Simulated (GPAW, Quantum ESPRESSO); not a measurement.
Consider NaHO (Cmcm).

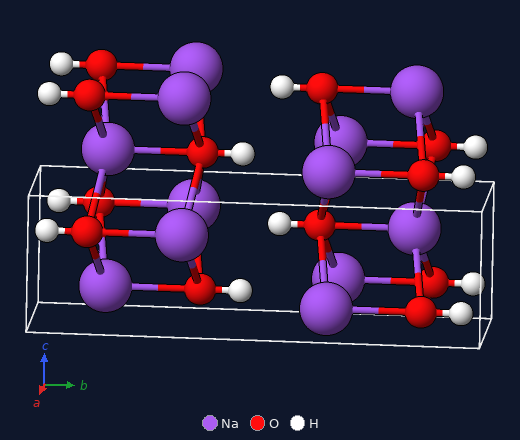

The structure (sodium purple, oxygen red, hydrogen white). 1×1×2 conventional cells are drawn. Some periodic images of atoms are drawn too.

```
Na O H
1.0
     1.68429   -5.45126    0.00000
     1.68429    5.45126    0.00000
     0.00000    0.00000    3.35314
Na O H
2 2 2
Direct
  0.66069 0.33931 0.25000
  0.33931 0.66069 0.75000
  0.13047 0.86953 0.75000
  0.86953 0.13047 0.25000
  0.95804 0.04196 0.25000
  0.04196 0.95804 0.75000
```

Absorber: atom 3, with 1 H at 0.97 Å, 1 Na at 2.28 Å and 4 Na at 2.40 Å (distorted octahedral, site symmetry m2m). Method: Quantum ESPRESSO XSpectra, LDA, full core hole (charged cell), 12-atom cell with 4.8 Å between holes, 5×5×4 k points, dipole transitions, Lorentzian half width 0.3 eV up to 4 eV, rising linearly to 2.5 eV at 25 eV (counted from xe0, 1.1 eV below the zero used here).

Q: Where do the maxima of the O K edge fall?

Main maxima up to 24 eV above the zero (height): 1.7 eV (1.45), 3.2 eV (1.13), 4.0 eV (1.42), 6.3 eV (1.63) and 13.9 eV (1.04). A K edge sees empty p states on the absorber. The total-energy difference plus the lowest empty eigenvalue puts the zero at 534.34 eV. One term is added: -8.83 eV, since the hole is spin-paired here and a spin-polarised one costs that much less in the free atom (computed apart). The photon energy is then 525.51 eV. The functional and the charged cell's background leave an error in such absolute values: in the free atom LDA prices this hole 4.1 eV below PBE (computed apart), and PBE is itself good to a few eV.

The O K spectrum (energy from the lowest empty level; intensity scaled to a mean of 1 over the first 20 eV; the points at xe0, where the cut of filled states can leave a spike, are interpolated; polarised curves are means over the symmetry-equivalent atoms):

```
E (eV)  isotropic  ε ∥ x  ε ∥ y  ε ∥ z
  -2.0       0.04   0.02   0.07   0.02
  -0.5       0.09   0.03   0.20   0.03
   1.0       0.66   0.11   1.72   0.13
   2.5       0.67   0.27   1.40   0.33
   4.0       1.42   0.92   2.43   0.90
   5.5       1.43   0.90   2.37   1.02
   7.0       1.59   1.53   1.66   1.58
   8.5       0.91   1.03   0.84   0.85
  10.0       0.72   0.77   0.79   0.61
  11.5       0.83   0.91   0.90   0.69
  13.0       0.98   0.82   1.21   0.92
  14.5       1.02   0.75   1.35   0.95
  16.0       0.91   0.73   1.14   0.87
  17.5       0.90   0.82   1.03   0.85
  19.0       0.89   0.89   0.99   0.80
  20.5       0.83   0.83   0.92   0.73
  22.0       0.75   0.71   0.84   0.69
  23.5       0.67   0.63   0.73   0.65
  25.0       0.60   0.59   0.61   0.60
  26.5       0.55   0.55   0.54   0.56
  28.0       0.51   0.50   0.50   0.53
  29.5       0.50   0.49   0.48   0.52
  31.0       0.50   0.50   0.47   0.53
```

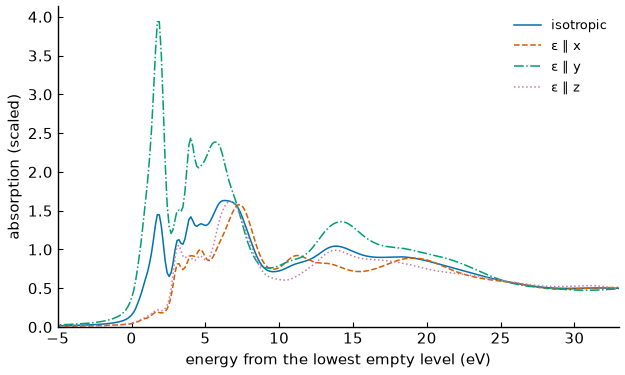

The O K edge.

The holes are only 4.8 Å apart, so the shape is probably not converged with cell size; no larger cell was run here. The structure is a computed Materials Project entry and may be a hypothetical form.

Run times and hardware (LDA, NaHO, cutoff 62 Ry), on shared hosts:

| program | run | atoms | k-mesh | core hole | hardware | wall time |
| --- | --- | --- | --- | --- | --- | --- |
| Quantum ESPRESSO's pw.x | SCF | 6 | 8×8×8 | – | 4 MPI ranks of Arm Neoverse V2 | 44 s |
| Quantum ESPRESSO's pw.x | SCF | 12 | 4×4×4 | FCH | 4 MPI ranks of Arm Neoverse V2 | 33 s |
| Quantum ESPRESSO's xspectra.x | a stored spectrum broadened anew | 12 | 5×5×4 | FCH | 1 thread of Arm Neoverse V2 | 6.7 s |

Each time is that of one step. Some steps read the files of earlier runs, which need not all be listed here.

[Banner, clock and machine lines of the logs are left out without a mark of their own.]

[Logs are printed without paths, hosts, clocks, repeated set-up lines and the standing remarks that a program may print on its own settings, such as how far it seeks lower states.]

[Hosts, paths, dates, database ids (printed as entryN), source tags and the programs' standing remarks are cut or masked in the printed files.]

[Lists of maxima count a maximum above −3 eV only where it reaches 4 % of the highest in the window and stands out from its surroundings by 2 % of it (1.5 % where it reaches 55 %); shoulders and weaker maxima are passed over, and of the rest the first, up to two pre-edge ones and the few strongest are named.]

[This study's Quantum ESPRESSO runs used version 7.5.]
